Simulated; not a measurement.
# K2NaMnF6: a trial structure relaxed

Aim: relax K2NaMnF6 from this start, structure listed in a database for this formula (I4/mmm, No. 139), and see where it ends.

Computed with an electronic-structure code (DFT PBE, scalar-relativistic, plane waves, PAW, unless a step's input says otherwise).

## (1) The starting structure

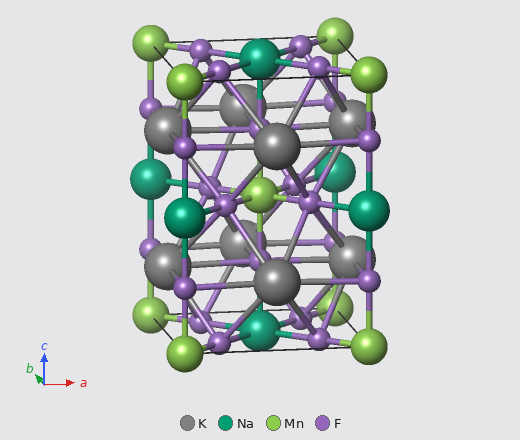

Start, viewed slightly off an axis; potassium grey, sodium teal, manganese green, fluorine purple. Atoms on the faces are drawn again on the opposite ones. The cell drawn here is the conventional one.

As a file:

```
CELL_PARAMETERS angstrom
-2.93992 2.93992 4.36469
2.93992 -2.93992 4.36469
2.93992 2.93992 -4.36469
ATOMIC_POSITIONS crystal
K 0.25000 0.75000 0.50000
K 0.75000 0.25000 0.50000
Na 0.50000 0.50000 0.00000
Mn 0.00000 0.00000 0.00000
F 0.77090 0.22910 0.00000
F 0.77090 0.77090 0.54181
F 0.22910 0.22910 0.45819
F 0.22910 0.77090 0.00000
F 0.75843 0.75843 0.00000
F 0.24157 0.24157 0.00000
```

## (2) A first look at the start

input.yaml reads:

```yaml
crystal:
  lattice:
    - [-2.939917, 2.939917, 4.364689]
    - [2.939917, -2.939917, 4.364689]
    - [2.939917, 2.939917, -4.364689]
  atoms:
    - { symbol: K, position: [0.25, 0.75, 0.5] }
    - { symbol: K, position: [0.75, 0.25, 0.5] }
    - { symbol: Na, position: [0.5, 0.5, 0.0] }
    - { symbol: Mn, position: [0.0, 0.0, 0.0], spin: 4.0 }
    - { symbol: F, position: [0.770903, 0.229097, 0.0] }
    - { symbol: F, position: [0.770903, 0.770903, 0.541806] }
    - { symbol: F, position: [0.229097, 0.229097, 0.458194] }
    - { symbol: F, position: [0.229097, 0.770903, 0.0] }
    - { symbol: F, position: [0.758427, 0.758427, 0.0] }
    - { symbol: F, position: [0.241573, 0.241573, 0.0] }
basis:
  ecutwfc: 420
kpoints:
  mp_grid: { grid: [4, 4, 4] }
hamiltonian:
  xc: pbe
scf:
  occupations: { method: gaussian, width: 0.1 }
  lower_state_search: "off"
output:
  forces: true
  stress: true
  eigenvalues: true
  populations: true
magnetization:
  spin_polarized: true
```

Run with:

```
> dft run input.yaml --threads 1 --pin off --max-ram 2560MiB --backend cpu --events-out ev --progress --plain --runs-dir out
```

The log of the run, cut to the lines that bear on the results:

```text
[...]
SCF converged after 13 iterations
Magnetization: 4.0000 μB (44.0000 up, 40.0000 down)
Absolute magnetization: 4.1303 μB (∫|ρ↑−ρ↓|, with the PAW one-centre terms)
Spin contamination: 0.0234 ħ² per cell (⟨S²⟩ above its minimum at these occupations)
[...]
Free energy (F): -13321.542025 eV
[...]
E sigma→0 (E₀):  -13321.541989 eV
Entropy (-TS):   -0.000071 eV (-0.007 meV/atom)
Fermi energy:    4.792215 eV
[...]
--- Forces (eV/Å), atoms counted from 1 ---
  atom   1  K     -0.00000000     0.00000000    -0.00000000
  atom   2  K      0.00000000    -0.00000000     0.00000000
  atom   3  Na     0.00000000    -0.00000000     0.00000000
  atom   4  Mn     0.00000000    -0.00000000     0.00000000
  atom   5  F     -0.31820985     0.31820985    -0.00000000
  atom   6  F      0.31820985     0.31820985     0.00000000
  atom   7  F     -0.31820985    -0.31820985    -0.00000000
  atom   8  F      0.31820985    -0.31820985     0.00000000
[...]
--- Stress (GPa, compression-positive) ---
       -1.178399      -0.000000       0.000000
       -0.000000      -1.178399      -0.000000
        0.000000       0.000000       0.230448
  P = ⅓ Tr σ = -0.7088 GPa (-7.088 kbar)
--- Band table (eV; the first three rows and the last of 26) ---
[...]
--- Löwdin populations: 10 sites ---
  site symbol       q [e]    m [muB]
     0      K      8.1596     0.0026
     1      K      8.1596     0.0026
     2     Na      8.2012     0.0026
     3     Mn     13.4306     3.6571
     4      F      7.5922     0.0338
     5      F      7.5922     0.0338
     6      F      7.5922     0.0338
     7      F      7.5922     0.0338
     8      F      7.7036     0.0868
     9      F      7.7036     0.0868
  spilling = 0.003249 (of n_electrons = 84.000000)
```

Run time: 21 s. Hardware: 1 thread of Arm Neoverse V1, shared host; peak memory 0.52 GiB.

Per atom:

```csv
atom,moment in the atom's sphere (μB),Löwdin electrons
K1,0.00,8.16
K2,0.00,8.16
Na3,0.00,8.20
Mn4,3.22,13.43
F5,0.02,7.59
F6,0.02,7.59
F7,0.02,7.59
F8,0.02,7.59
F9,0.07,7.70
F10,0.07,7.70
```

The Löwdin counts miss 0.27 of the 84 electrons, which the atomic orbitals do not span, so they are no charges.

Read-out: pressure -0.7 GPa, largest force 0.45 eV/Å, gap on this mesh 0.39 eV. By this gap the next run takes a mesh of 8×8×8 and a smearing of 0.02 eV.

## (3) The relaxation

input.yaml, as its differences from that of step 2:

```diff
@@ -9,3 +9,3 @@
     - { symbol: Na, position: [0.5, 0.5, 0.0] }
-    - { symbol: Mn, position: [0.0, 0.0, 0.0], spin: 4.0 }
+    - { symbol: Mn, position: [0.0, 0.0, 0.0], spin: 3.55 }
     - { symbol: F, position: [0.770903, 0.229097, 0.0] }
@@ -19,3 +19,3 @@
 kpoints:
-  mp_grid: { grid: [4, 4, 4] }
+  mp_grid: { grid: [8, 8, 8] }
 hamiltonian:
@@ -23,4 +23,3 @@
 scf:
-  occupations: { method: gaussian, width: 0.1 }
-  lower_state_search: "off"
+  occupations: { method: gaussian, width: 0.02 }
 output:
@@ -32 +31,6 @@
   spin_polarized: true
+relax:
+  adjacent_minimum: "off"
+  f_tol: 0.01
+  max_steps: 80
+  cell: { stress_tol: 0.05 }
```

Run with:

```
> dft run input.yaml --threads 1 --pin off --max-ram 2560MiB --backend cpu --events-out ev --progress --plain --runs-dir out
```

The log of the run:

```text
Warning: RAYON_NUM_THREADS=1 ignored (pool sized by the plan → 1); use --threads N
Engine: dft, aarch64-unknown-linux-gnu
Pseudopotentials: kind: paw
Pseudopotential: K, paw, valence charge 9, recommended cutoff 420 eV (normal), K.paw
Pseudopotential: Na, paw, valence charge 9, recommended cutoff 420 eV (normal), Na.paw
Pseudopotential: Mn, paw, valence charge 15, recommended cutoff 420 eV (normal), Mn.paw
Pseudopotential: F, paw, valence charge 7, recommended cutoff 420 eV (normal), F.paw
Functional definition: PBE
  parameter kappa = 0.804
  parameter beta = 0.06672455060314922
  exchange = pbe_x(kappa = kappa, mu = beta*pi^2/3)
  correlation = pbe_c(beta = beta)
Crystal: 10 atoms, lattice volume = 150.898 Å³
Basis set: ecut = 420 eV, 2927 PW (Γ), exchange–correlation on 90×90×90 points (8 copies of the dense FFT grid, shifted against one another)
Bands: 54, of which v1, the nominal top of the filled ones, is band 42 counted from 1 (41 counted from 0)
Symmetry: 16 space group operations
Space group: I4/mmm (ITA 139), of the structure as read, at distance tolerance 5.3e-5 Å
Magnetic group: BNS 139.531 (UNI 1191), of the structure as read, at distance tolerance 5.3e-5 Å
k-points: 59 of 512
Non-local potential: K, projectors of the file, l = 0: 3, l = 1: 2, l = 2: 2
Non-local potential: Na, projectors of the file, l = 0: 3, l = 1: 2, l = 2: 1
Non-local potential: Mn, projectors of the file, l = 0: 3, l = 1: 2, l = 2: 3, l = 3: 1
Non-local potential: F, projectors of the file, l = 0: 2, l = 1: 2, l = 2: 1
PAW form: soft (Blöchl's): semilocal exchange-correlation on the pseudo side does not see the compensation charge
PAW one-centre angular grid: K, 110 points (default); XC on 64 Gauss nodes
PAW one-centre angular grid: Na, 110 points (default); XC on 64 Gauss nodes
PAW one-centre angular grid: Mn, 590 points (default); XC on 64 Gauss nodes
PAW one-centre angular grid: F, 110 points (default); XC on 64 Gauss nodes
Initial density: superposition of atomic densities (chi_scale 0.1, normalization cell, long waves kept (reshape's long-wave potential 0.01 eV rms))
Starting moments: Σ|m| = 3.55 μB on 1 of 10 sites
Initial wavefunctions: pseudopotential atomic-orbital guess
Functional: x = pbe(κ = 0.804, μ = 0.2195149727645171), c = pbe(β = 0.06672455060314922)
SCF iter   1: F=—  HF=-13332.618626 eV  |F-HF|=—  |Δ(HF+E_count)|=         —  Δρ=1.15e-1 (↑1.15e-1 ↓1.03e-1)  dr2=6.08e1  dr2_m=6.14e-1  M=4.000 μB ∫|m|=4.129 μB  β_m=0.30  ethr=3.10e-3  ⟨swp⟩=7.5  Hψ=26910  notcnv=0  defer=24
Mixer restart at iter 1: flushing history
preconditioner: auto → Resta (q_TF=auto, 2.475 Å⁻¹)  ε∞=4.3  [insulator: Δε(μ)=0.098 eV  Ē_g=13.337 eV  σ=0.020 eV  W_gap=1.00  n_scr=34 (ndim 8)  ℏωp=24.2 eV  f_vac=0.006  D(μ)=0.00/eV (n_scr^D=0)  ε∞_Penn≈4.3]
spin=Collinear: Resta preconditioning applied to the charge; magnetization (m = ρ↑ − ρ↓) channel mixes plain (no charge-response kernel on spin).
SCF iter   2: F=—  HF=-13323.626137 eV  |F-HF|=—  |Δ(HF+E_count)|=    8.99e0  Δρ=3.73e-2 (↑3.73e-2 ↓2.71e-2)  dr2=5.19e0  dr2_m=4.17e-1  M=4.000 μB ∫|m|=4.082 μB  β_m=0.33  ethr=3.10e-3  ⟨swp⟩=4.0  Hψ=15355  notcnv=0  defer=723
SCF iter   3: F=—  HF=-13322.231408 eV  |F-HF|=—  |Δ(HF+E_count)|=    1.39e0  Δρ=2.23e-2 (↑2.23e-2 ↓1.65e-2)  dr2=1.86e0  dr2_m=1.82e-1  M=4.000 μB ∫|m|=4.088 μB  β_m=0.60  ethr=3.10e-3  ⟨swp⟩=2.5  Hψ=12380  notcnv=0  defer=708
SCF iter   4: F=—  HF=-13321.560689 eV  |F-HF|=—  |Δ(HF+E_count)|=   6.71e-1  Δρ=6.65e-3 (↑5.85e-3 ↓6.65e-3)  dr2=2.29e-1  dr2_m=1.68e-3  M=4.000 μB ∫|m|=4.107 μB  β_m=0.65  ethr=2.21e-3  ⟨swp⟩=3.3  Hψ=12775  notcnv=0  defer=711
SCF iter   5: F=—  HF=-13321.543412 eV  |F-HF|=—  |Δ(HF+E_count)|=         —  Δρ=3.23e-3 (↑2.50e-3 ↓3.23e-3)  dr2=4.50e-2  dr2_m=1.18e-3  M=4.000 μB ∫|m|=4.119 μB  β_m=0.65  ethr=2.73e-4  ⟨swp⟩=3.3  Hψ=10381  notcnv=0  defer=710
Mixer restart at iter 5: flushing history
SCF iter   6: F=—  HF=-13321.540990 eV  |F-HF|=—  |Δ(HF+E_count)|=   2.42e-3  Δρ=1.75e-3 (↑1.75e-3 ↓1.47e-3)  dr2=1.08e-2  dr2_m=3.76e-4  M=4.000 μB ∫|m|=4.122 μB  β_m=0.68  ethr=5.36e-5  ⟨swp⟩=2.3  Hψ=10991  notcnv=0  defer=710
SCF iter   7: F=—  HF=-13321.541501 eV  |F-HF|=—  |Δ(HF+E_count)|=   5.11e-4  Δρ=8.71e-4 (↑8.27e-4 ↓8.71e-4)  dr2=4.26e-3  dr2_m=9.73e-6  M=4.000 μB ∫|m|=4.121 μB  β_m=0.69  ethr=1.29e-5  ⟨swp⟩=2.5  Hψ=12029  notcnv=0  defer=710
SCF iter   8: F=—  HF=-13321.541867 eV  |F-HF|=—  |Δ(HF+E_count)|=   3.66e-4  Δρ=2.83e-4 (↑2.17e-4 ↓2.83e-4)  dr2=4.34e-4  dr2_m=6.08e-6  M=4.000 μB ∫|m|=4.122 μB  β_m=0.84  ethr=5.07e-6  ⟨swp⟩=2.1  Hψ=9548  notcnv=0  defer=710
SCF iter   9: F=—  HF=-13321.542015 eV  |F-HF|=—  |Δ(HF+E_count)|=   1.47e-4  Δρ=2.87e-4 (↑2.87e-4 ↓1.86e-4)  dr2=1.72e-4  dr2_m=1.00e-5  M=4.000 μB ∫|m|=4.122 μB  β_m=0.69  ethr=5.16e-7  ⟨swp⟩=2.0  Hψ=11898  notcnv=0  defer=710
SCF iter  10: F=—  HF=-13321.541969 eV  |F-HF|=—  |Δ(HF+E_count)|=   4.54e-5  Δρ=5.82e-5 (↑5.82e-5 ↓3.90e-5)  dr2=9.02e-6  dr2_m=2.65e-7  M=4.000 μB ∫|m|=4.122 μB  β_m=0.78  ethr=2.05e-7  ⟨swp⟩=2.0  Hψ=11505  notcnv=0  defer=710
SCF iter  11: F=—  HF=-13321.541997 eV  |F-HF|=—  |Δ(HF+E_count)|=   2.74e-5  Δρ=2.84e-5 (↑2.84e-5 ↓2.78e-5)  dr2=3.63e-6  dr2_m=1.36e-8  M=4.000 μB ∫|m|=4.122 μB  β_m=0.78  ethr=1.07e-8  ⟨swp⟩=2.0  Hψ=11151  notcnv=0  defer=710
SCF iter  12: F=—  HF=-13321.541997 eV  |F-HF|=—  |Δ(HF+E_count)|=   7.11e-7  Δρ=5.20e-6 (↑5.20e-6 ↓5.08e-6)  dr2=2.68e-7  dr2_m=3.30e-10  M=4.000 μB ∫|m|=4.122 μB  β_m=0.89  ethr=4.32e-9  ⟨swp⟩=2.0  Hψ=10228  notcnv=0  defer=710
SCF iter  13: F=-13321.541997 eV  HF=-13321.541997 eV  |F-HF|=5.38e-8  |Δ(HF+E_count)|=   1.83e-7  Δρ=4.32e-6 (↑4.32e-6 ↓3.83e-6)  dr2=9.82e-8  dr2_m=7.03e-10  M=4.000 μB ∫|m|=4.122 μB  ethr=1.19e-10  ⟨swp⟩=11.1  Hψ=33192  notcnv=0
SCF 1 converged in 13 iterations: F = -13321.541997 eV  dr2 = 9.82e-8
relax step   1: F+E_penalty+E_count = -13321.54199738 eV  Δ(F+E_penalty+E_count) = +0.000e0 eV  max|allowed force component| = 3.182e-1 eV/Å  Δτ_max = 0.0000 Å  P = -0.708 GPa  Ω = 150.898 Å³  (13 SCF iters, dr2 threshold 1.00e-7 eV, accepted)
[... from here on, the SCF cycles and remarks between the steps are left out ...]
relax step   2: F+E_penalty+E_count = -13321.55905681 eV  Δ(F+E_penalty+E_count) = -1.706e-2 eV  max|allowed force component| = 1.726e-1 eV/Å  Δτ_max = 0.0115 Å  P = -0.296 GPa  Ω = 150.975 Å³  energy of the carried Pulay correction = -2.269e-4 eV  (8 SCF iters, dr2 threshold 1.00e-6 eV, accepted)
relax step   3: F+E_penalty+E_count = -13321.56666164 eV  Δ(F+E_penalty+E_count) = -7.605e-3 eV  max|allowed force component| = 4.218e-2 eV/Å  Δτ_max = 0.0160 Å  P = +0.055 GPa  Ω = 151.542 Å³  energy of the carried Pulay correction = -1.881e-3 eV  (8 SCF iters, dr2 threshold 1.00e-6 eV, accepted)
relax step   4: F+E_penalty+E_count = -13321.56673627 eV  Δ(F+E_penalty+E_count) = -7.463e-5 eV  max|allowed force component| = 8.832e-3 eV/Å  Δτ_max = 0.0038 Å  P = -0.006 GPa  Ω = 151.597 Å³  energy of the carried Pulay correction = -2.044e-3 eV  (7 SCF iters, dr2 threshold 1.11e-7 eV, accepted)
relax step   5: F+E_penalty+E_count = -13321.56906368 eV  Δ(F+E_penalty+E_count) = -2.327e-3 eV  max|allowed force component| = 8.755e-3 eV/Å  Δτ_max = 0.0000 Å  P = +0.025 GPa  Ω = 151.597 Å³  stress off target by 8.01e-2 GPa  SCF on the basis re-selected at this cell (its energy is not comparable with the rows above)  (7 SCF iters)
relax step   6: F+E_penalty+E_count = -13321.56892880 eV  Δ(F+E_penalty+E_count) = +1.349e-4 eV  max|allowed force component| = 1.534e-3 eV/Å  Δτ_max = 0.0011 Å  P = +0.003 GPa  Ω = 151.656 Å³  energy of the carried Pulay correction = -1.724e-4 eV  (5 SCF iters, dr2 threshold 1.61e-8 eV, accepted)
relax step   7: F+E_penalty+E_count = -13321.56902463 eV  Δ(F+E_penalty+E_count) = -9.582e-5 eV  max|allowed force component| = 1.548e-3 eV/Å  Δτ_max = 0.0000 Å  P = +0.005 GPa  Ω = 151.656 Å³  stress off target by 2.45e-2 GPa  SCF on the basis re-selected at this cell (its energy is not comparable with the rows above)  (5 SCF iters)
basis re-selected at this cell: Δ(F+E_penalty+E_count) = -9.582e-5 eV, ΔP = +0.001 GPa vs the last step (what re-selecting the basis moved, of the pressure what is left beyond the Pulay correction that the steps carried, after the strain that the cell walked since its last selection, with what the two solves' SCF thresholds leave and, on support functions, any second-order correction that the steps lacked; it is no measure of the basis error at this ecutwfc). This SCF's stress stands 2.45e-2 GPa from its target on what of the cell is left free (relax.cell.stress_tol is 5.00e-2 GPa) and its largest allowed force component is 1.55e-3 eV/Å (relax.f_tol is 1.00e-2 eV/Å): within both
SCF converged after 5 iterations
Magnetization: 4.0000 μB (44.0000 up, 40.0000 down)
Absolute magnetization: 4.1201 μB (∫|ρ↑−ρ↓|, with the PAW one-centre terms)
Spin contamination: 0.0205 ħ² per cell (⟨S²⟩ above its minimum at these occupations)
Per-site moments (μB) at R_I (Å): [(0.0002888678610851874, 1.2115063479739543), (0.0002888678610852582, 1.2115063479739543), (0.0015176613490970603, 0.9343143190678821), (3.180888840488327, 0.773584982489377), (0.027337181025183708, 0.7735849824893771), (0.02733718102518366, 0.773584982489377), (0.02733718102518363, 0.773584982489377), (0.02733718102518417, 0.7735849824893771), (0.07033068779362801, 0.8797017945986595), (0.07033068779362815, 0.8797017945986602)]
Free energy (F): -13321.569025 eV
Harris-Foulkes:  -13321.569025 eV  (|F-HF|=9.09e-12)
Internal energy: -13321.569025 eV  (E = F + TS)
E sigma→0 (E₀):  -13321.569025 eV
Fermi energy:    4.919491 eV
--- Per-component energies (eV) ---
  E_band       = -1000.077008
  E_kinetic    = 2165.360491
  E_local      = -9015.767802  (includes V_loc(G=0)·N_el)
  E_nonlocal   = 825.934143
  E_hartree    = 3476.670122
  E_xc         = -902.176752
  E_vxc        = -1139.212044  (∫ρ·V_xc dr)
  E_paw        = -4329.320915  (= ΣΔE_a)
  E_vpaw       = -789.744499  (= ΣTr[D̂ρ^β])
  E_aug_tail   = 0.012367  (compensation charges beyond the density's cutoff)
  E_ewald      = -5542.280679
  E_smearing   = -0.000000  (= −TS)
  E_closure    = 0.000000  (closes the sum)
  Σ components = -13321.569025   (vs F -13321.569025, Δ=0.00e0)
--- Forces (eV/Å), atoms counted from 1 ---
  atom   1  K     -0.00000000     0.00000000     0.00000000
  atom   2  K      0.00000000    -0.00000000    -0.00000000
  atom   3  Na    -0.00000000     0.00000000    -0.00000000
  atom   4  Mn    -0.00000000    -0.00000000    -0.00000000
  atom   5  F      0.00086804    -0.00086804    -0.00000000
  atom   6  F     -0.00086804    -0.00086804     0.00000000
  atom   7  F      0.00086804     0.00086804     0.00000000
  atom   8  F     -0.00086804     0.00086804     0.00000000
  atom   9  F      0.00000000     0.00000000     0.00154767
  atom  10  F     -0.00000000    -0.00000000    -0.00154767
  max |Σ_I F_I| component: 7.32e-19 eV/Å
--- Stress (GPa, compression-positive) ---
       -0.005515       0.000000       0.000000
        0.000000      -0.005515      -0.000000
        0.000000      -0.000000       0.024550
  P = ⅓ Tr σ = 0.0045 GPa (0.045 kbar)
--- Band table (eV; the first three rows and the last of 118) ---
  k-point 0 ↑: bands = ["-77.3509", "-46.2158", "-46.2158", "-45.7453", "-45.4197", "-24.4925", "-24.4686", "-18.8194", "-18.5340", "-18.5340", "-18.4247", "-17.6378", "-17.2602", "-17.2602", "-17.2406", "-16.8921", "-8.0619", "-8.0524", "-8.0524", "-8.0024", "-7.9331", "-7.9331", "-2.0364", "-1.6835", "-1.3662", "-0.7228", "-0.7228", "-0.6357", "-0.6357", "-0.4024", "-0.2253", "0.5492", "0.6764", "0.6764", "1.1624", "1.3444", "1.5534", "1.5534", "1.7041", "1.7041", "2.6212", "2.8635", "2.8635", "4.5950", "5.5003", "8.3087", "11.3805", "11.4985", "11.7035", "11.7035", "11.8657", "13.4655", "13.4655", "13.7242"]
[... 3 lines left out ...]
--- Relaxed structure (5 steps of the walk, 5 accepted, 2 SCFs on fresh bases) ---
  F+E_penalty+E_count = -13321.56902463 eV   max|allowed force component| = 1.548e-3 eV/Å   (the final SCF, on the basis selected at the relaxed cell)
  cell:  # Å, volume = 151.6561 Å³
    - [-2.93623898084739, 2.93623898084739, 4.397614821009799]
    - [2.93623898084739, -2.93623898084739, 4.397614821009799]
    - [2.93623898084739, 2.93623898084739, -4.397614821009799]
  atoms:
    - { symbol: K, position: [0.25, 0.7500000000000002, 0.5000000000000001] }
    - { symbol: K, position: [0.7500000000000002, 0.25, 0.5000000000000001] }
    - { symbol: Na, position: [0.5000000000000001, 0.5000000000000001, -2.0490708822298694e-19] }
    - { symbol: Mn, position: [-1.0703839583568142e-19, -7.799644632376235e-20, -2.0490708822298692e-19] }
    - { symbol: F, position: [0.7741876533891046, 0.22581234661089572, 0.0] }
    - { symbol: F, position: [0.7741876533891046, 0.7741876533891046, 0.5483753067782089] }
    - { symbol: F, position: [0.22581234661089555, 0.22581234661089555, 0.4516246932217911] }
    - { symbol: F, position: [0.22581234661089572, 0.7741876533891046, 0.0] }
    - { symbol: F, position: [0.7575264662835379, 0.7575264662835379, -2.0490708822298701e-19] }
    - { symbol: F, position: [0.2424735337164622, 0.2424735337164622, -2.0490708822298745e-19] }
--- Löwdin populations: 10 sites ---
  site symbol       q [e]    m [muB]
     0      K      8.1597     0.0028
     1      K      8.1597     0.0028
     2     Na      8.2006     0.0026
     3     Mn     13.4425     3.6393
     4      F      7.5864     0.0401
     5      F      7.5864     0.0401
     6      F      7.5864     0.0401
     7      F      7.5864     0.0401
     8      F      7.7097     0.0828
     9      F      7.7097     0.0828
  spilling = 0.003242 (of n_electrons = 84.000000)
```

Run time: 7.7 min. Hardware: 1 thread of Arm Neoverse V1, shared host; peak memory 0.91 GiB.

Relaxation path:

| step | energy from step 1 (eV/cell) | largest force component (eV/Å) | pressure (GPa) | volume (Å³) |
| --- | --- | --- | --- | --- |
| 1 | 0.0000 | 0.3182 | -0.71 | 150.90 |
| 2 | -0.0171 | 0.1726 | -0.30 | 150.98 |
| 3 | -0.0247 | 0.0422 | 0.05 | 151.54 |
| 4 | -0.0247 | 0.0088 | -0.01 | 151.60 |
| 5 | -0.0271 | 0.0088 | 0.02 | 151.60 |
| 6 | -0.0269 | 0.0015 | 0.00 | 151.66 |
| 7 | -0.0270 | 0.0015 | 0.00 | 151.66 |

Step 1 is the start. Steps 5, 7 each repeat the geometry before them on a plane-wave basis chosen anew, so the energy can jump there without any move.

Lengths and angles in the start's conventional setting:

|  | before | after | change |
| --- | --- | --- | --- |
| a (Å) | 5.880 | 5.872 | -0.1 % |
| b (Å) | 5.880 | 5.872 | -0.1 % |
| c (Å) | 8.729 | 8.795 | +0.8 % |
| volume (Å³/atom) | 15.09 | 15.17 | +0.5 % |
| shortest distance (Å) | 1.905 | 1.875 | -1.6 % |
| space group (0.01 Å) | I4/mmm | I4/mmm | same |

Forces and stress were held to the start's 16 operations: a distortion of lower symmetry was not tested.

Site by site:

```csv
atom,moment in the atom's sphere (μB),Löwdin electrons
K1,0.00,8.16
K2,0.00,8.16
Na3,0.00,8.20
Mn4,3.18,13.44
F5,0.03,7.59
F6,0.03,7.59
F7,0.03,7.59
F8,0.03,7.59
F9,0.07,7.71
F10,0.07,7.71
```

The Löwdin counts miss 0.27 of the 84 electrons, which the atomic orbitals do not span, so they are no charges.

(Part 1 of 2 ends here.)
